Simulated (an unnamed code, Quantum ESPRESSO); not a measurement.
System: WN2, space group P-6m2.

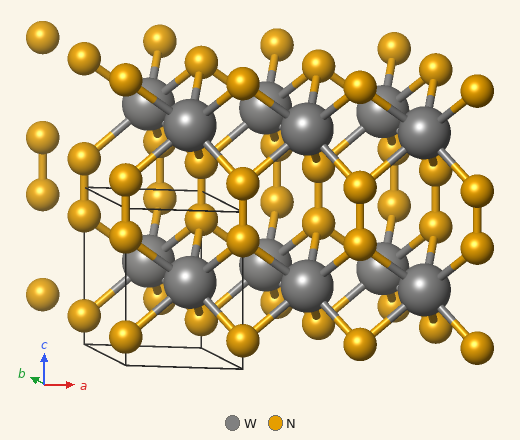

The structure (tungsten grey, nitrogen orange). Bonds to atoms that aren't drawn are left out. 3×2×2 cells are drawn. Some periodic images of atoms are drawn too.

Symmetry: P-6m2, No. 187, hexagonal system. The conventional cell has a = 2.874 Å, b = 2.874 Å, c = 3.869 Å, α = 90.00°, β = 90.00°, γ = 120.00°. W has 6 N at 2.07 Å nearest. Nearest to N lie 1 N at 1.40 Å and 3 W at 2.07 Å. Farther neighbours and most contacts between anions are not listed.

```xyz
3
Lattice="2.8741 0.0000 0.0000 -1.4370 2.4890 0.0000 0.0000 0.0000 3.8690" Properties=species:S:1:pos:R:3 pbc="T T T"
W     1.4370    0.8297    1.9345
N     0.0000    0.0000    3.1675
N     0.0000    0.0000    0.7015
```

Method: DFT LDA, scalar-relativistic, plane waves, PseudoDojo norm-conserving pseudopotentials (unnamed code). Settings: cutoff 979.61 eV, 9×9×6 k-mesh, fixed occupations.

Predict the Born charge (rows field, columns displacement).

Neutrality makes the Born charges add up to zero. Symmetry leaves 2 kinds of site among the 3 atoms, and equivalent atoms share their principal values. Mean Born charge (rows field, columns displacement): W1 0.1550, N2 -0.0775 e.

Born charge (rows field, columns displacement) (e), principal values of the symmetric part by kind of site:

```
atom  atoms with these values      low   middle    high     mean
  W1                        1  -0.3963   0.4306  0.4306   0.1550
  N2                        2  -0.2153  -0.2153  0.1981  -0.0775
```

In full for W1:

```
 0.4306  0.0000  0.0000
 0.0000  0.4306  0.0000
 0.0000  0.0000 -0.3963
```

The run (unnamed code, DFPT phonons, LDA, WN2, 3 atoms, k-mesh 9×9×6, cutoff 979.6 eV) took 44 s on 4 threads of Arm Neoverse V2, shared host.

[Host names and launcher messages were left out of these logs when they were recorded.]

[Logs are printed without paths, hosts, clocks, repeated set-up lines and the standing remarks that a program may print on its own settings, such as how far it seeks lower states.]

[Hosts, paths, dates, database ids (printed as entryN), source tags and the programs' standing remarks are cut or masked in the printed files.]

[This study's Quantum ESPRESSO runs used version 7.5.]
